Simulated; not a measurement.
# Birefringence of MoTe₂

MoTe₂ (space group P6₃/mmc, No. 194), with a = 3.518 Å and c = 13.974 Å. The run used PBE, for independent particles, on a mesh of 9 × 9 × 2 k-points with the bands interpolated in between.

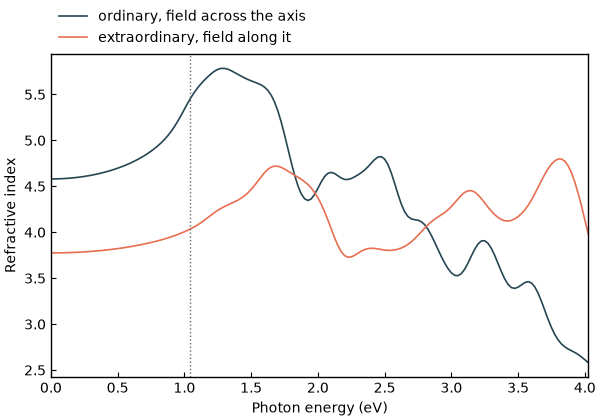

In this calculation the crystal is optically negative below the gap: light polarised along the optic axis sees the lower index, and the difference far below the gap is −0.805. At 0.9 eV, just below the smallest vertical gap of 1.04 eV, it is −1.146. The dotted line marks that gap. The run leaves out local fields, which act differently on the two directions, so the difference may come out otherwise with them.

The smallest gap of all, 0.78 eV, is indirect; the weak absorption that sets in there needs phonons and is missing here. PBE as a rule gives too small a gap, while the missing spin–orbit coupling, sizeable for Te, as a rule widens it.

Measured cost: 1.7 min on 4 threads of Intel Xeon at 2.70GHz, shared host (SCF, optical response and bands, PBE, Te2Mo, 6 atoms, k-mesh 7×7×2, cutoff 420 eV, dense mesh 9×9×2).
